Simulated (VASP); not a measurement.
# Infrared lines of CuI

CuI in the cubic space group F4̄3m, a = 5.861 Å. The modes were computed with LDA in VASP (10 × 10 × 10 k-points), at the computed lattice constants. Each line is drawn with a width of 4 cm⁻¹, chosen for the plot; the lines are those of transverse modes, and the longitudinal ones of polar modes lie higher.

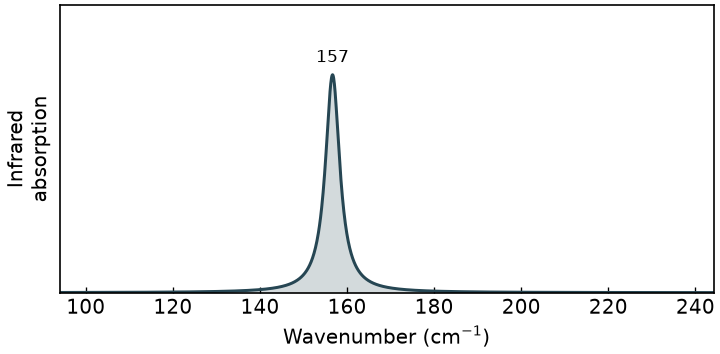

With two atoms in the primitive cell there are 3 optical modes. The two transverse ones lie at 156.7 cm⁻¹; the longitudinal one is lifted by its electric field.

Cost of the run (VASP, DFPT phonons and dielectric response, LDA, CuI, 2 atoms, k-mesh 10×10×10, cutoff 450 eV): 3.9 min of wall time on 4 MPI ranks of AMD EPYC 9R14 (Zen 4), shared host.
